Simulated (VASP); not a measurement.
## Mesh, vacuum, cutoff and functional for a few sheets of MgI2

How far does the level below the vacuum of a few sheets of MgI2 depend on the numerical settings, and how far on the functional?

Main program and level: VASP 6.6.1; PBE; plane waves and PAW (I, Mg), in the first sound run; inputs show where later runs differ.

### Step 1. The structure

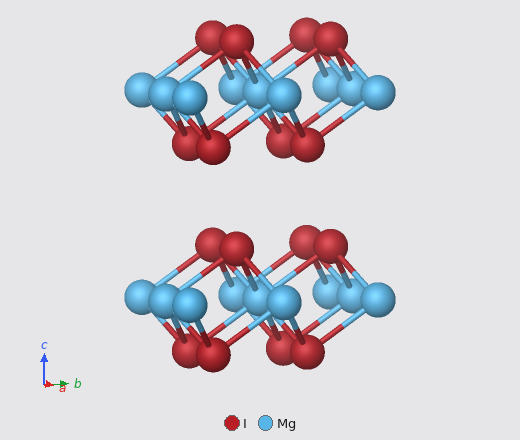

The starting structure, seen from the side, with the c axis up (iodine red, magnesium blue). 2×2×1 cells are drawn. Some periodic images of atoms are drawn too.

The cell holds 6 atoms: 4 I and 2 Mg. Its edges and angles: a = 4.140 Å, b = 4.140 Å, c = 25.320 Å, α = 90.0°, β = 90.0°, γ = 120.0°. It derives from MgI2. a few sheets cut from a layered arrangement of the crystal. Vacuum lies along c.

As a file:

```
I Mg
1.0
     4.14000    0.00000    0.00000
    -2.07000    3.58535    0.00000
     0.00000    0.00000   25.32000
I Mg
4 2
Direct
  0.33333 0.66667 0.70379
  0.66667 0.33333 0.56793
  0.33333 0.66667 0.43207
  0.66667 0.33333 0.29621
  0.00000 0.00000 0.63586
  0.00000 0.00000 0.36414
```

### Step 2. The base run

The base run sets the number that all others are held against.

File INCAR:

```
SYSTEM = MgI2
PREC = Normal
ENCUT = 350
EDIFF = 1E-06
NELM = 120
ISMEAR = 0
SIGMA = 0.05
LREAL = .FALSE.
ALGO = Normal
GGA = PE
NBANDS = 22
LORBIT = 11
LWAVE = .FALSE.
LCHARG = .FALSE.
KPAR = 4
LASPH = .TRUE.
IDIPOL = 3
LDIPOL = .TRUE.
DIPOL = 0.5 0.5 0.5
LVHAR = .TRUE.
LVACPOTAV = .TRUE.
NEDOS = 1500
```

File POSCAR:

```
MgI2
1.0
    4.1400000000      0.0000000000      0.0000000000
   -2.0700000000      3.5853451720      0.0000000000
    0.0000000000      0.0000000000     25.3200000000
I Mg
4 2
Direct
    0.3333333330      0.6666666670      0.7037914690
    0.6666666670      0.3333333330      0.5679304900
    0.3333333330      0.6666666670      0.4320695100
    0.6666666670      0.3333333330      0.2962085310
    0.0000000000      0.0000000000      0.6358609790
    0.0000000000      0.0000000000      0.3641390210
```

File KPOINTS:

```
Automatic mesh
0
Gamma
9 9 1
0 0 0
```

The projector-augmented-wave data sets are I and Mg (PBE family, release 64).

Command:

```console
$ mpirun -np 4 vasp_std
```

What it wrote:

```text
[banner, memory and clock lines left out]
running    4 mpi-ranks, on    1 nodes
 distrk:  each k-point on    1 cores,    4 groups
 distr:  one band on    1 cores,    1 groups

 POSCAR found type information on POSCAR I Mg
 POSCAR found :  2 types and       6 ions
 LDA part: xc-table for (Slater+PW92), standard interpolation
 POSCAR, INCAR and KPOINTS ok, starting setup
 FFT: planning ... GRIDC
 FFT: planning ... GRID_SOFT
 FFT: planning ... GRID
 WAVECAR not read
 entering main loop
       N       E                     dE             d eps       ncg     rms          rms(c)
DAV:   1     0.186998756691E+03    0.18700E+03   -0.83509E+03   528   0.781E+02
DAV:   2     0.784773996223E+01   -0.17915E+03   -0.17214E+03   782   0.155E+02
DAV:   3    -0.147666079949E+02   -0.22614E+02   -0.22501E+02   666   0.618E+01
DAV:   4    -0.157159674804E+02   -0.94936E+00   -0.94845E+00   762   0.155E+01
DAV:   5    -0.157298480690E+02   -0.13881E-01   -0.13878E-01   656   0.230E+00    0.559E+00
DAV:   6    -0.154597139560E+02    0.27013E+00   -0.34951E-01   618   0.242E+00    0.390E+00
DAV:   7    -0.154215875360E+02    0.38126E-01   -0.47736E-01   600   0.289E+00    0.822E-01
DAV:   8    -0.154038676277E+02    0.17720E-01   -0.61444E-02   636   0.108E+00    0.501E-01
DAV:   9    -0.154043870077E+02   -0.51938E-03   -0.68971E-03   650   0.401E-01    0.392E-01
DAV:  10    -0.154042289892E+02    0.15802E-03   -0.65093E-04   636   0.160E-01    0.968E-02
DAV:  11    -0.154042428304E+02   -0.13841E-04   -0.97428E-05   630   0.424E-02    0.364E-02
DAV:  12    -0.154042658504E+02   -0.23020E-04   -0.12951E-05   624   0.209E-02    0.401E-02
DAV:  13    -0.154042774934E+02   -0.11643E-04   -0.16368E-06   466   0.617E-03    0.941E-03
DAV:  14    -0.154043008029E+02   -0.23309E-04   -0.59274E-06   616   0.103E-02    0.277E-02
DAV:  15    -0.154043050800E+02   -0.42771E-05   -0.79766E-07   456   0.434E-03    0.151E-02
DAV:  16    -0.154043114007E+02   -0.63208E-05   -0.63449E-07   432   0.323E-03    0.422E-03
DAV:  17    -0.154043248758E+02   -0.13475E-04   -0.16111E-06   484   0.423E-03    0.567E-03
DAV:  18    -0.154043276036E+02   -0.27278E-05   -0.12104E-07   444   0.162E-03    0.264E-03
DAV:  19    -0.154043306369E+02   -0.30333E-05   -0.31324E-08   402   0.851E-04    0.272E-03
DAV:  20    -0.154043342601E+02   -0.36232E-05   -0.65105E-08   402   0.966E-04    0.318E-04
DAV:  21    -0.154043350461E+02   -0.78598E-06   -0.19096E-08   390   0.549E-04
|                                                                             |
|           W    W    AA    RRRRR   N    N  II  N    N   GGGG   !!!           |
|           W    W   A  A   R    R  NN   N  II  NN   N  G    G  !!!           |
|           W    W  A    A  R    R  N N  N  II  N N  N  G       !!!           |
|           W WW W  AAAAAA  RRRRR   N  N N  II  N  N N  G  GGG   !            |
|           WW  WW  A    A  R   R   N   NN  II  N   NN  G    G                |
|           W    W  A    A  R    R  N    N  II  N    N   GGGG   !!!           |
|                                                                             |
|     Did not find any points to average over, which means that no vacuum     |
|     field-free region was found. Please increase the size of  your cell     |
|     in the dimension of the dipole correction to obtain accurate            |
|     workfunction values.                                                    |
|                                                                             |

   1 F= -.15404335E+02 E0= -.15404335E+02  d E =-.281771E-11
```

Elapsed: 15 s, on 4 MPI ranks of Intel Xeon 6975P-C (Granite Rapids), shared host; peak memory 0.91 GiB; 52 s of CPU time.

Lines that name or quote the potential files are left out of all logs, and their timing lines are given in words.

From OUTCAR (step 2):

```text
ion  position               nearest neighbor table
   1  0.333  0.667  0.704-   5 2.94   5 2.94   5 2.94
   2  0.667  0.333  0.568-   5 2.94   5 2.94   5 2.94
   3  0.333  0.667  0.432-   6 2.94   6 2.94   6 2.94
   4  0.667  0.333  0.296-   6 2.94   6 2.94   6 2.94
   5  0.000  0.000  0.636-   2 2.94   2 2.94   2 2.94   1 2.94   1 2.94   1 2.94
   6  0.000  0.000  0.364-   3 2.94   3 2.94   3 2.94   4 2.94   4 2.94   4 2.94

  LATTYP: Found a hexagonal cell.
 ALAT       =     4.1400000000
 C/A-ratio  =     6.1159420290

 Subroutine GETGRP returns: Found 12 space group operations
 (whereof 12 operations were pure point group operations)

The static configuration has the point symmetry D_3d.

 Found     12 irreducible k-points:

   k-points           NKPTS =     12   k-points in BZ     NKDIM =     12   number of bands    NBANDS=     22

   dimension x,y,z NGX =    20 NGY =   20 NGZ =  120
   dimension x,y,z NGXF=    40 NGYF=   40 NGZF=  240

   ENCUT  =  350.0 eV  25.72 Ry    5.07 a.u.   6.32  6.32 38.62*2*pi/ulx,y,z

   NELECT =      32.0000    total number of electrons

 k-points in reciprocal lattice and weights: Automatic mesh
   0.00000000  0.00000000  0.00000000       0.012
   0.11111111  0.00000000  0.00000000       0.074
   0.22222222  0.00000000  0.00000000       0.074
   0.33333333  0.00000000  0.00000000       0.074
   0.44444444  0.00000000  0.00000000       0.074
   0.11111111  0.11111111  0.00000000       0.074
   0.22222222  0.11111111  0.00000000       0.148
   0.33333333  0.11111111  0.00000000       0.148
   0.44444444  0.11111111  0.00000000       0.074
   0.22222222  0.22222222  0.00000000       0.074
   0.33333333  0.22222222  0.00000000       0.148
   0.33333333  0.33333333  0.00000000       0.025

 dipolmoment           0.000000      0.000000      0.000000 electrons x Angstroem

 average (electrostatic) potential at core
       1 -96.2220       2 -96.2389       3 -96.2389       4 -96.2220       5 -42.7810
       6 -42.7810

 E-fermi :  -1.3917

 k-point     1 :       0.0000    0.0000    0.0000
  band No.  band energies     occupation
    ...
     12      -1.8564      2.00000
     13      -1.6673      2.00000
     14      -1.6673      2.00000
     15      -1.6116      2.00000
     16      -1.6116      2.00000
     17       2.1897      0.00000
     18       2.7055      0.00000
     19       3.2889      0.00000
     20       3.3103      0.00000
     21       4.2715      0.00000
    ...

 k-point     2 :       0.1111    0.0000    0.0000
  band No.  band energies     occupation
    ...
     12      -2.0289      2.00000
     13      -1.9977      2.00000
     14      -1.8732      2.00000
     15      -1.7151      2.00000
     16      -1.6401      2.00000
     17       2.6360      0.00000
     18       2.9828      0.00000
     19       3.7443      0.00000
     20       3.7883      0.00000
     21       4.2886      0.00000
    ...

 k-point     3 :       0.2222    0.0000    0.0000
  band No.  band energies     occupation
    ...
     12      -2.3762      2.00000
     13      -2.2812      2.00000
     14      -1.9860      2.00000
     15      -1.8721      2.00000
     16      -1.7670      2.00000
     17       2.8074      0.00000
     18       3.0395      0.00000
     19       3.7636      0.00000
     20       3.9615      0.00000
     21       4.5454      0.00000
    ...

  Total        0.8481649      0.8481649     -0.3110887     -0.0000000      0.0000000     -0.0000000
  in kB        3.6157291      3.6157291     -1.3261718     -0.0000000      0.0000000     -0.0000000
  external PRESSURE =       1.9684288 kB  Pullay stress =       0.0000000 kB

  energy-cutoff  :      350.00
  volume of cell :      375.83
      direct lattice vectors                 reciprocal lattice vectors
     4.140000000  0.000000000  0.000000000     0.241545894  0.139456587  0.000000000
    -2.070000000  3.585345172  0.000000000     0.000000000  0.278913173  0.000000000
     0.000000000  0.000000000 25.320000000     0.000000000  0.000000000  0.039494471

 POSITION                                       TOTAL-FORCE (eV/Angst)
 -----------------------------------------------------------------------------------
     -0.00000      2.39023     17.82000         0.000000      0.000000     -0.124122
      2.07000      1.19512     14.38000         0.000000      0.000000      0.255492
     -0.00000      2.39023     10.94000        -0.000000     -0.000000     -0.255492
      2.07000      1.19512      7.50000        -0.000000      0.000000      0.124122
      0.00000      0.00000     16.10000        -0.000000      0.000000      0.015753
      0.00000      0.00000      9.22000        -0.000000     -0.000000     -0.015753
 -----------------------------------------------------------------------------------
    total drift:                                0.000000     -0.000000      0.000000

  FREE ENERGIE OF THE ION-ELECTRON SYSTEM (eV)
  ---------------------------------------------------
  free  energy   TOTEN  =       -15.4043350461 eV

  energy  without entropy=      -15.4043350461  energy(sigma->0) =      -15.40433505

 vacuum level on the upper side and lower side of the slab         4.690         4.690

 total charge
# of ion       s       p       d       tot
------------------------------------------
    1        1.506   2.819   0.012   4.336
    2        1.507   2.818   0.013   4.338
    3        1.507   2.818   0.013   4.338
    4        1.506   2.819   0.012   4.336
    5        0.138   0.108   0.027   0.272
    6        0.138   0.108   0.027   0.272
--------------------------------------------------
tot          6.301  11.488   0.102  17.891

[... 3 further parts left out ...]
```

The gap is read on the k-mesh alone, so it is an upper bound where the band edges lie off the mesh.

This step gave:

```
electronic cycles                                 : 21
electrons                                         : 32
free energy (TOTEN)                               : -15.40 eV
Fermi energy                                      : -1.392 eV
metallic                                          : no
dipole moment                                     : 0, 0, 0 e·Å
vacuum levels                                     : 4.69, 4.69 eV
ionisation potentials of the upper and lower face : 6.302, 6.302 eV
electron affinities of the upper and lower face   : 2.771, 2.771 eV
highest filled level below the vacuum             : 6.302 eV
gap on the k-mesh                                 : 3.531 eV
least direct gap on the k-mesh                    : 3.801 eV
```

The planar average of the electrostatic potential oscillates, so the rows of the table below give means over windows of 2.5 Å about each position, cut where the curve ends. Its maxima inside the range that stand out by 2 % of the span (Å: eV): 8.5: -0.443, 9.9: -0.470, 12.7: 5.42, 15.4: -0.470, 16.8: -0.443. Its minima: 7.5: -11.3, 9.2: -1.62, 10.9: -11.3, 14.5: -11.3, 16.1: -1.62, 17.8: -11.3.

Zero at the Fermi level. The planar average of the electrostatic potential by height; means over each step:

| height (Å) | planar average of the electrostatic potential (eV) |
| --- | --- |
| 0.0 | 6.08 |
| 2.5 | 6.08 |
| 5.0 | 5.90 |
| 7.5 | -4.21 |
| 10.0 | -4.44 |
| 12.5 | 2.13 |
| 15.0 | -5.07 |
| 17.5 | -4.86 |
| 20.0 | 5.62 |
| 22.5 | 6.08 |
| 25.0 | 6.08 |

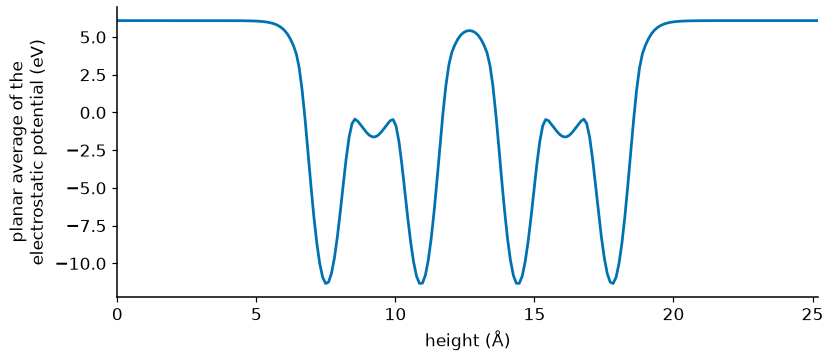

Planar average of the electrostatic potential against height.

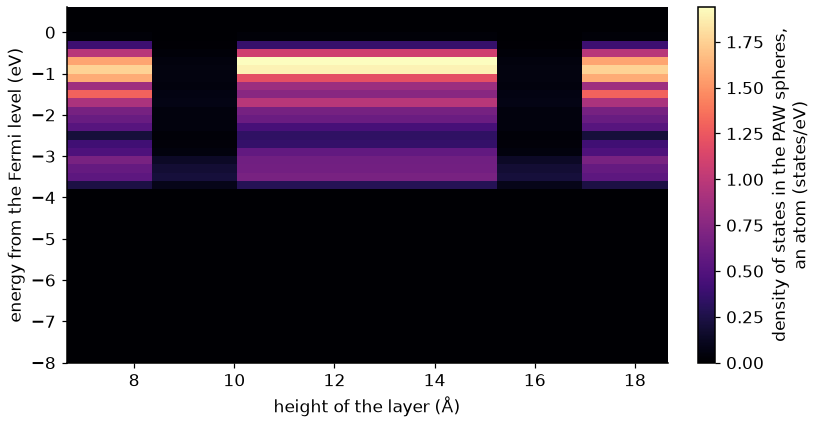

Density of states in the PAW spheres, an atom over height of the layer and energy from the Fermi level.

Force by atom:

| atom | x (eV/Å) | y (eV/Å) | z (eV/Å) | size |
| --- | --- | --- | --- | --- |
| I1 | 0.000 | 0.000 | -0.124 | 0.124 |
| I2 | 0.000 | 0.000 | 0.255 | 0.255 |
| I3 | 0.000 | 0.000 | -0.255 | 0.255 |
| I4 | 0.000 | 0.000 | 0.124 | 0.124 |
| Mg5 | 0.000 | 0.000 | 0.016 | 0.016 |
| Mg6 | 0.000 | 0.000 | -0.016 | 0.016 |

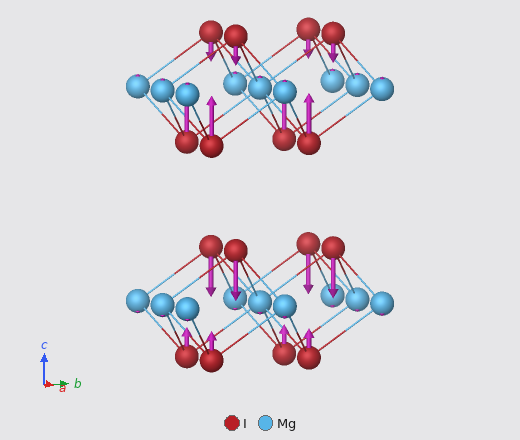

Force as arrows, the longest 0.255 eV/Å. 2×2×1 cells are drawn. Some periodic images of atoms are drawn too.

The highest filled level lies 6.30 eV below the vacuum at the upper face.

The map of layer states is cut here 0.5 eV above the Fermi level, so it leaves out the states above that.

### Step 3. Another mesh, mesh points along a 3, k-mesh 3×3×1

The mesh decides how well the Fermi level or the band edge is found.

INCAR: that of step 2 with these lines changed.

```diff
@@ -14,3 +14,3 @@
 LCHARG = .FALSE.
-KPAR = 4
+NCORE = 4
 LASPH = .TRUE.
@@ -21,2 +21 @@
 LVACPOTAV = .TRUE.
-NEDOS = 1500
```

POSCAR is that of step 2.

File KPOINTS:

```
Automatic mesh
0
Gamma
3 3 1
0 0 0
```

Command:

```console
$ mpirun -np 4 vasp_std
```

What it wrote:

```text
[banner, memory and clock lines left out]
running    4 mpi-ranks, on    1 nodes
 distrk:  each k-point on    4 cores,    1 groups
 distr:  one band on    4 cores,    1 groups

 POSCAR found type information on POSCAR I Mg
 POSCAR found :  2 types and       6 ions
 LDA part: xc-table for (Slater+PW92), standard interpolation
 POSCAR, INCAR and KPOINTS ok, starting setup
 FFT: planning ... GRIDC
 FFT: planning ... GRID_SOFT
 FFT: planning ... GRID
 WAVECAR not read
 entering main loop
       N       E                     dE             d eps       ncg     rms          rms(c)
DAV:   1     0.194431321498E+03    0.19443E+03   -0.85620E+03   132   0.791E+02
DAV:   2     0.108975591450E+02   -0.18353E+03   -0.17631E+03   210   0.151E+02
DAV:   3    -0.144328996858E+02   -0.25330E+02   -0.25088E+02   162   0.645E+01
DAV:   4    -0.154662118526E+02   -0.10333E+01   -0.10328E+01   186   0.161E+01
DAV:   5    -0.154812481684E+02   -0.15036E-01   -0.15036E-01   164   0.240E+00    0.542E+00
DAV:   6    -0.151790082751E+02    0.30224E+00   -0.39903E-01   144   0.256E+00    0.383E+00
DAV:   7    -0.151369368089E+02    0.42071E-01   -0.54505E-01   144   0.303E+00    0.903E-01
DAV:   8    -0.151184842355E+02    0.18453E-01   -0.66874E-02   150   0.112E+00    0.530E-01
DAV:   9    -0.151191137581E+02   -0.62952E-03   -0.71246E-03   170   0.405E-01    0.377E-01
DAV:  10    -0.151189754418E+02    0.13832E-03   -0.58603E-04   162   0.152E-01    0.923E-02
DAV:  11    -0.151189961409E+02   -0.20699E-04   -0.10015E-04   150   0.435E-02    0.407E-02
DAV:  12    -0.151190211513E+02   -0.25010E-04   -0.13735E-05   150   0.211E-02    0.350E-02
DAV:  13    -0.151190314331E+02   -0.10282E-04   -0.94497E-07   108   0.522E-03    0.133E-02
DAV:  14    -0.151190542337E+02   -0.22801E-04   -0.53215E-06   136   0.999E-03    0.214E-02
DAV:  15    -0.151190574837E+02   -0.32500E-05   -0.69587E-07   108   0.447E-03    0.994E-03
DAV:  16    -0.151190610898E+02   -0.36061E-05   -0.52628E-07    96   0.324E-03    0.127E-03
DAV:  17    -0.151190798692E+02   -0.18779E-04   -0.21248E-06   112   0.462E-03    0.469E-03
DAV:  18    -0.151190834244E+02   -0.35552E-05   -0.18577E-07   102   0.168E-03    0.342E-03
DAV:  19    -0.151190860728E+02   -0.26484E-05   -0.33286E-08    90   0.987E-04    0.224E-03
DAV:  20    -0.151190899465E+02   -0.38737E-05   -0.80739E-08    90   0.117E-03    0.618E-04
DAV:  21    -0.151190906986E+02   -0.75208E-06   -0.11760E-08    90   0.584E-04
 [... a notice as in an earlier step ...]

   1 F= -.15119091E+02 E0= -.15119091E+02  d E =-.504795E-13
```

The job ended after 7.4 s (4 MPI ranks; peak memory 0.49 GiB).

Parts of OUTCAR (step 3):

```text
The static configuration has the point symmetry D_3d.

 Found      3 irreducible k-points:

   k-points           NKPTS =      3   k-points in BZ     NKDIM =      3   number of bands    NBANDS=     22

   NELECT =      32.0000    total number of electrons

 E-fermi :  -1.3275

 k-point     1 :       0.0000    0.0000    0.0000
  band No.  band energies     occupation
    ...
     12      -1.8259      2.00000
     13      -1.6363      2.00000
     14      -1.6363      2.00000
     15      -1.5802      2.00000
     16      -1.5802      2.00000
     17       2.2073      0.00000
     18       2.7230      0.00000
     19       3.3101      0.00000
     20       3.3310      0.00000
     21       4.2676      0.00000
    ...

 k-point     2 :       0.3333    0.0000    0.0000
  band No.  band energies     occupation
    ...
     12      -2.5180      2.00000
     13      -2.3695      2.00000
     14      -2.1229      2.00000
     15      -2.0272      2.00000
     16      -1.9007      2.00000
     17       2.2707      0.00000
     18       2.4891      0.00000
     19       3.6370      0.00000
     20       3.9031      0.00000
     21       4.2492      0.00000
    ...

  Total        2.1458184      2.1458184     -0.5150017     -0.0000000      0.0000000      0.0000000
  in kB        9.1476289      9.1476289     -2.1954532     -0.0000000      0.0000000      0.0000000
  external PRESSURE =       5.3666016 kB  Pullay stress =       0.0000000 kB

 POSITION                                       TOTAL-FORCE (eV/Angst)
 -----------------------------------------------------------------------------------
     -0.00000      2.39023     17.82000         0.000000     -0.000000     -0.148879
      2.07000      1.19512     14.38000         0.000000     -0.000000      0.272842
     -0.00000      2.39023     10.94000        -0.000000      0.000000     -0.272842
      2.07000      1.19512      7.50000        -0.000000      0.000000      0.148879
      0.00000      0.00000     16.10000        -0.000000     -0.000000      0.014638
      0.00000      0.00000      9.22000         0.000000      0.000000     -0.014638
 -----------------------------------------------------------------------------------
    total drift:                                0.000000     -0.000000      0.000000

  FREE ENERGIE OF THE ION-ELECTRON SYSTEM (eV)
  ---------------------------------------------------
  free  energy   TOTEN  =       -15.1190906986 eV

  energy  without entropy=      -15.1190906986  energy(sigma->0) =      -15.11909070

 vacuum level on the upper side and lower side of the slab         4.688         4.688

 total charge
# of ion       s       p       d       tot
------------------------------------------
    1        1.503   2.834   0.011   4.347
    2        1.504   2.832   0.012   4.348
    3        1.504   2.832   0.012   4.348
    4        1.503   2.834   0.011   4.347
    5        0.135   0.108   0.027   0.269
    6        0.135   0.108   0.027   0.269
--------------------------------------------------
tot          6.283  11.548   0.098  17.929

[... 7 parts as in an earlier step ...]

[... 3 further parts left out ...]
```

A gap read on the k-mesh alone can miss the band edges.

This step gave:

```yaml
free_energy_toten: -15.12 eV
fermi_energy: -1.327 eV
vacuum_levels: 4.688, 4.688 eV
ionisation_potentials_of_the_upper_and_lower_face: 6.268, 6.268 eV
electron_affinities_of_the_upper_and_lower_face: 2.481, 2.481 eV
highest_filled_level_below_the_vacuum: 6.268 eV
gap_on_the_k_mesh: 3.788 eV
least_direct_gap_on_the_k_mesh: 3.788 eV
```

Force by atom:

| atom | x (eV/Å) | y (eV/Å) | z (eV/Å) | size |
| --- | --- | --- | --- | --- |
| I1 | 0.000 | 0.000 | -0.149 | 0.149 |
| I2 | 0.000 | 0.000 | 0.273 | 0.273 |
| I3 | 0.000 | 0.000 | -0.273 | 0.273 |
| I4 | 0.000 | 0.000 | 0.149 | 0.149 |
| Mg5 | 0.000 | 0.000 | 0.015 | 0.015 |
| Mg6 | 0.000 | 0.000 | -0.015 | 0.015 |

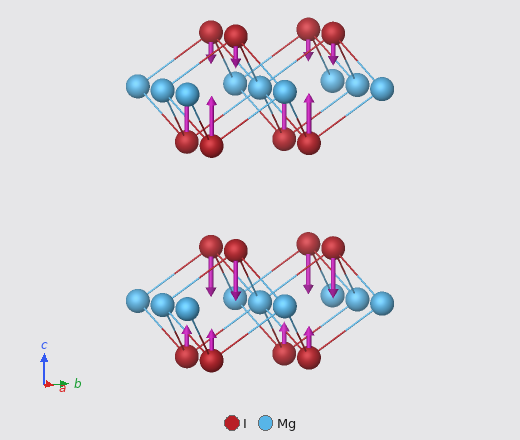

Force as arrows, the longest 0.273 eV/Å. 2×2×1 cells are drawn. Some periodic images of atoms are drawn too.

Against the base run its depth below the vacuum changes by -0.03 eV and the energy by +47.5 meV an atom.

[end of part 1 of 5]

[Lines on the potential files, build, host, timing and source positions are cut from VASP's logs without a mark.]

[Logs are printed without paths, hosts, clocks, repeated set-up lines and the standing remarks that a program may print on its own settings, such as how far it seeks lower states.]

[Hosts, paths, dates, database ids (printed as entryN), source tags and the programs' standing remarks are cut or masked in the printed files.]

[Runs that stopped without an error message from VASP are left out.]

[In band tables of VASP the shares of atoms and orbitals are scaled to a sum of 1 inside the atoms' spheres.]
